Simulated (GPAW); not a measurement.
# Energy-loss spectra of TiTe2 at finite momentum

What would EELS show for TiTe2 at finite q?

Main program and level: GPAW 26.7.0; DFT, PBE, plane-wave PAW (GPAW data sets), scalar-relativistic, RPA, finite momentum transfer.

### Step 1. The starting structure

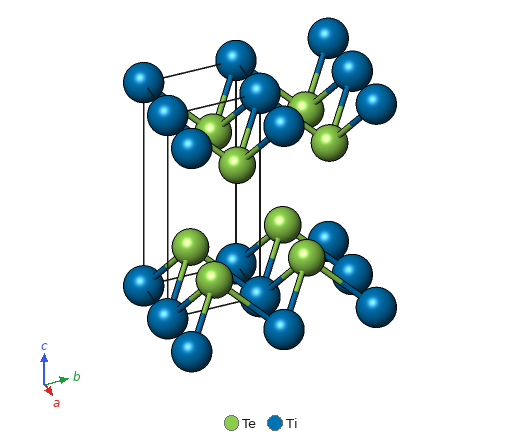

The cell as given, slightly off an axis (tellurium green, titanium blue). 2×2×1 cells are drawn. Bonds to atoms that aren't drawn are left out. Some periodic images of atoms are drawn too.

### Step 2. Ground state

The self-consistent density comes first; it also tells whether there is a gap, which decides the occupations and the need for a Drude term.

This step: DFT, PBE, plane-wave PAW (GPAW data sets), scalar-relativistic, ground state (GPAW 26.7.0).

Input file gs.py:

```python
from ase import Atoms
from ase.dft.bandgap import bandgap
from gpaw import GPAW, PW, FermiDirac

atoms = Atoms(['Te', 'Te', 'Ti'],
              cell=[[3.777000000004, 0.000000000000, 0.000000000000],
                    [-1.888500000002, 3.270977950097, 0.000000000000],
                    [0.000000000000, 0.000000000000, 6.498000000000]],
              scaled_positions=[[0.333333333333, 0.666666666667, 0.737200000000],
                                [0.666666666667, 0.333333333333, 0.262800000000],
                                [0.000000000000, 0.000000000000, 0.000000000000]],
              pbc=[True, True, True])
atoms.calc = GPAW(mode=PW(450), xc='PBE', kpts={'size': (7, 7, 4), 'gamma': True},
                  occupations=FermiDirac(0.05), maxiter=150, txt='gs.txt')
print('energy (eV)', atoms.get_potential_energy())
print('Fermi level (eV)', atoms.calc.get_fermi_level())
print('valence electrons', atoms.calc.get_number_of_electrons())
print('gap (eV)', bandgap(atoms.calc, output=None)[0])
print('direct gap (eV)', bandgap(atoms.calc, direct=True, output=None)[0])
atoms.calc.write('gs.gpw')
```

Started as:

```console
$ OMP_NUM_THREADS=1 python gs.py
```

Numbers of over 12 decimals in the logs are rounded to 6 here.

The program printed:

```text
__  _  _
 | _ |_)|_||  |
 |__||  | ||/\| - 26.7.0

Versions:
  Python: 3.12.14
  ASE:    3.29.0
  Numpy:  2.5.5
  Scipy:  1.18.1
  Libxc:  7.0.0

Input parameters:
  mode=PW(ecut=450.000000),
  kpts=MonkhorstPack(size=(7, 7, 4), gamma=True),
  maxiter=150,
  occupations=Occupations(name='fermi-dirac', width=0.05, fixmagmom=False),
  xc=XC(name='PBE')

Diagonalizing LCAO Hamiltonian
Converting LCAO to pw mode

[...]
| band index |      eig [eV] | occ [0-2] |
|          0 |       -50.816 |     2.000 |
|          1 |       -27.078 |     2.000 |
|          2 |       -27.078 |     2.000 |
[...]
|         16 |         9.719 |     0.000 |
|        ... |               |           |
|         18 |        12.600 |     0.000 |

No gap
No difference between direct/indirect transitions

--- standard output ---
energy (eV) -15.146091
Fermi level (eV) 6.634265
valence electrons 24.0
gap (eV) 0.0
direct gap (eV) 0.0
[key lines of the parts left out:]
Converged in 11 steps
Free energy:     -15.151430
dipole moment: (-6.004331, -10.399806, -20.659859)  # |e|*Ang
```

Wall time 13 s (1 thread of Arm Neoverse V2, shared host); peak memory 0.16 GiB.

Numbers from this step:

- energy: -15.15 eV
- Fermi energy: 6.634 eV
- electrons: 24

There are states at the Fermi level within the smearing, so the occupations stay smeared.

### Step 3. Bands for the response

The response needs many more empty bands than the density does.

This step: DFT, PBE, plane-wave PAW (GPAW data sets), scalar-relativistic, bands at fixed density (GPAW 26.7.0).

Input file nscf.py:

```python
from ase.dft.bandgap import bandgap
from gpaw import GPAW, FermiDirac

calc = GPAW('gs.gpw').fixed_density(kpts={'size': (14, 14, 8), 'gamma': True}, nbands=57, convergence={'bands': 51},
                                    occupations=FermiDirac(0.05), txt='nscf.txt')
print('gap (eV)', bandgap(calc, output=None)[0])
print('direct gap (eV)', bandgap(calc, direct=True, output=None)[0])
print('top band over the Fermi level (eV)', min(calc.get_eigenvalues(kpt=k)[50] for k in range(len(calc.get_ibz_k_points()))) - calc.get_fermi_level())
calc.write('full.gpw', mode='all')
```

Started as:

```console
$ OMP_NUM_THREADS=1 python nscf.py
```

The program printed:

```text
Diagonalizing LCAO Hamiltonian
Converting LCAO to pw mode
convergence criteria:
- Maximum integral of absolute [eigenst]ate change: 4e-08 eV^2 / valence electron
maximum number of iterations: 150

SCF iterations
|iter     |      energy | eigst |  dens |
|iter:   1||             | +3.56 |       |
|iter:   2||             | +2.29 |       |
|iter:   3||             | +1.30 |       |
[...]
|iter:  13||             | -6.51 |       |
|iter:  14||             | -7.03 |       |
|iter:  15||             | -7.42c|       |
SCF steps: 15
  __  _  _
 | _ |_)|_||  |
 |__||  | ||/\| - 26.7.0

Versions:
  Python: 3.12.14
  ASE:    3.29.0
  Numpy:  2.5.5
  Scipy:  1.18.1
  Libxc:  7.0.0

Input parameters:
  mode=PW(ecut=450.000000),
  convergence={'bands': 51},
  gpts=array([20, 20, 32]),
  kpts=MonkhorstPack(size=(14, 14, 8), gamma=True),
  maxiter=150,
  nbands=57,
  occupations=Occupations(name='fermi-dirac', width=0.05, fixmagmom=False),
  parallel={},
  xc=XC(name='PBE')

--- standard output ---
gap (eV) 0.0
direct gap (eV) 0.0
top band over the Fermi level (eV) 26.367556
```

Elapsed: 4.5 min, on 1 thread; peak memory 0.48 GiB.

### Step 4. Loss at finite momentum

At finite momentum transfer the loss function −Im 1/ε shows plasmons and single-particle transitions.

This step: DFT, PBE, plane-wave PAW (GPAW data sets), scalar-relativistic, RPA, finite momentum transfer (GPAW 26.7.0).

Input file eels.py:

```python
import numpy as np
from gpaw.response.df import DielectricFunction

df = DielectricFunction('full.gpw', frequencies={'type': 'nonlinear', 'domega0': 0.03, 'omega2': 8},
                        ecut=50,
                        eta=0.15,
                        nbands=51,
                        txt='df.txt')
for i, q_c in enumerate([[0.0714285714, 0.0714285714, 0.0000000000], [0.1428571429, 0.1428571429, 0.0000000000], [0.3571428571, 0.3571428571, 0.0000000000], [0.5000000000, 0.5000000000, 0.0000000000], [0.7142857143, 0.7142857143, 0.0000000000], [1.0000000000, 1.0000000000, 0.0000000000]]):
    df.get_eels_spectrum(xc='RPA', q_c=np.array(q_c), filename=f'eels_{i}.csv')
```

Started as:

```console
$ OMP_NUM_THREADS=1 python eels.py
```

The program printed:

```text
Using integrator: PointIntegrator
NonLinearFrequencyDescriptor(from 0.000 to 89.957 eV, 531 points)
Nonperiodic BCs:  [False False False]
Using integrator: PointIntegrator
NonLinearFrequencyDescriptor(from 0.000 to 89.957 eV, 531 points)
Nonperiodic BCs:  [False False False]
Using integrator: PointIntegrator

Calculating chi0 body with:
    Ground state adapter containing:
    Number of spins: 1
    Number of kpoints: 1568
    Number of irreducible kpoints: 168
    Number of completely occupied states: 9
    Number of partially occupied states: 13

    Linear response parametrization:
    q_c: [0.0714285714, 0.0714285714, 0.0]
    Number of frequency points: 531
    Planewave cutoff: 50.0
    Number of bands: 51
    Number of planewaves: 65
    Broadening (eta): 0.15

Integrating chi0 body.

Symmetries of q_c:
    Direct symmetries (Uq -> q): 2
    Indirect symmetries (TUq -> q): 0
In total 2 allowed symmetries.

798 groups of equivalent kpoints. 49.107143% reduction.

Integral kind: spectral function
```

The job ended after 5 min (1 thread; peak memory 0.37 GiB).

Numbers from this step:

| Quantity | Value |
| --- | --- |
| centre of weight of the strongest loss peak in the window | 18.42 eV |

The loss function −Im 1/ε(q,E) has structure finer than the step of the table below, so its rows give means over 2.5 eV, whole bins alone (the curve runs from 0 to 26.3 eV). Peaks (eV: height): q = 0.24 Å⁻¹ 18.27: 3.36; q = 0.48 Å⁻¹ 18.74: 2.88; q = 1.19 Å⁻¹ 24.19: 1.59; q = 2.38 Å⁻¹ 24.04: 0.421, 25.77: 0.439.

The momentum lies along (0.50, 0.87, 0.00); shown as far as the bands summed reach, 26 eV; sum at mesh points, not converged in k. The loss function −Im 1/ε(q,E) by energy loss; means over each step:

| energy loss (eV) | q = 0.24 Å⁻¹ | q = 0.48 Å⁻¹ | q = 1.19 Å⁻¹ | q = 1.66 Å⁻¹ | q = 2.38 Å⁻¹ |
| --- | --- | --- | --- | --- | --- |
| 2.5 | 0.0786 | 0.0641 | 0.0463 | 0.0366 | 0.0290 |
| 5.0 | 0.173 | 0.156 | 0.0852 | 0.0714 | 0.0547 |
| 7.5 | 0.204 | 0.227 | 0.173 | 0.112 | 0.0639 |
| 10.0 | 0.304 | 0.277 | 0.268 | 0.188 | 0.116 |
| 12.5 | 0.587 | 0.496 | 0.383 | 0.259 | 0.162 |
| 15.0 | 1.00 | 0.888 | 0.564 | 0.430 | 0.170 |
| 17.5 | 2.63 | 2.18 | 0.622 | 0.419 | 0.195 |
| 20.0 | 2.10 | 2.15 | 0.898 | 0.529 | 0.259 |
| 22.5 | 0.884 | 1.09 | 1.32 | 0.603 | 0.324 |
| 25.0 | 0.490 | 0.582 | 1.39 | 0.748 | 0.406 |

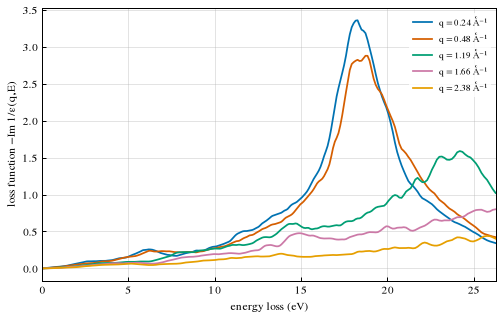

Loss function −Im 1/ε(q,E), plotted against energy loss.

### Step 5. Loss with ALDA

The adiabatic LDA kernel adds short-range exchange and correlation to the response; in crystals it binds no excitons.

This step: DFT, PBE, plane-wave PAW (GPAW data sets), scalar-relativistic, linear-response TDDFT with the ALDA kernel, finite momentum transfer (GPAW 26.7.0).

Input file eels.py:

```python
import numpy as np
from gpaw.response.df import DielectricFunction

df = DielectricFunction('full.gpw', frequencies={'type': 'nonlinear', 'domega0': 0.03, 'omega2': 8},
                        ecut=50,
                        eta=0.15,
                        nbands=51,
                        txt='df.txt')
for i, q_c in enumerate([[0.2857142857, 0.0000000000, 0.0000000000], [0.5000000000, 0.0000000000, 0.0000000000]]):
    df.get_eels_spectrum(xc='ALDA', q_c=np.array(q_c), filename=f'eels_{i}.csv')
```

Started as:

```console
$ OMP_NUM_THREADS=1 python eels.py
```

The program printed:

```text
Using integrator: PointIntegrator
NonLinearFrequencyDescriptor(from 0.000 to 89.957 eV, 531 points)
Nonperiodic BCs:  [False False False]
Using integrator: PointIntegrator
NonLinearFrequencyDescriptor(from 0.000 to 89.957 eV, 531 points)
Nonperiodic BCs:  [False False False]
Using integrator: PointIntegrator

Calculating chi0 body with:
    Ground state adapter containing:
    Number of spins: 1
    Number of kpoints: 1568
    Number of irreducible kpoints: 168
    Number of completely occupied states: 9
    Number of partially occupied states: 13

    Linear response parametrization:
    q_c: [0.2857142857, 0.0, 0.0]
    Number of frequency points: 531
    Planewave cutoff: 50.0
    Number of bands: 51
    Number of planewaves: 64
    Broadening (eta): 0.15

Integrating chi0 body.

Symmetries of q_c:
    Direct symmetries (Uq -> q): 2
    Indirect symmetries (TUq -> q): 0
In total 2 allowed symmetries.

840 groups of equivalent kpoints. 46.428571% reduction.

Integral kind: spectral function
```

It took 2 min on 1 thread; peak memory 0.82 GiB.

This step gave:

- centre of weight of the strongest loss peak in the window: 18.85 eV

The loss function −Im 1/ε(q,E) has structure finer than the step of the table below, so its rows give means over 2.5 eV, whole bins alone (the curve runs from 0 to 26.3 eV). Peaks (eV: height): q = 0.55 Å⁻¹ 18.39: 2.84; q = 0.96 Å⁻¹ 20.69: 1.85.

The momentum lies along (0.87, 0.50, 0.00); shown as far as the bands summed reach, 26 eV; sum at mesh points, not converged in k. Loss function −Im 1/ε(q,E) against energy loss; means over each step:

| energy loss (eV) | q = 0.55 Å⁻¹ | q = 0.96 Å⁻¹ |
| --- | --- | --- |
| 2.5 | 0.0624 | 0.0538 |
| 5.0 | 0.158 | 0.153 |
| 7.5 | 0.224 | 0.230 |
| 10.0 | 0.264 | 0.265 |
| 12.5 | 0.481 | 0.405 |
| 15.0 | 0.861 | 0.631 |
| 17.5 | 2.18 | 1.17 |
| 20.0 | 2.17 | 1.66 |
| 22.5 | 1.17 | 1.66 |
| 25.0 | 0.542 | 0.868 |

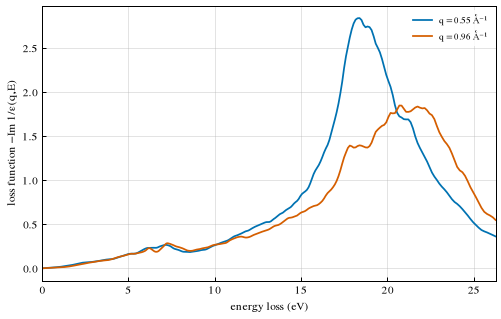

Loss function −Im 1/ε(q,E) against energy loss.

### Step 6. Results

```json
{
  "centre of weight of the strongest loss peak in the window (loss at finite momentum, q = 0.24 per Å)": "18.4 eV",
  "centre of weight of the strongest loss peak in the window (loss with ALDA, q = 0.55 per Å)": "18.9 eV"
}
```

At q = 0.24 Å⁻¹ the loss function has distinct maxima near 18.2 eV. Heights and fine structure depend on the k-mesh and the broadening typed. Spin-orbit coupling is left out although heavy atoms are present. The window ends at 26 eV, and stronger loss can lie above it. 

[Machine, clock and banner lines and Python warnings are left out of the logs.]

[Logs are printed without paths, hosts, clocks, repeated set-up lines and the standing remarks that a program may print on its own settings, such as how far it seeks lower states.]

[Hosts, paths, dates, database ids (printed as entryN), source tags and the programs' standing remarks are cut or masked in the printed files.]
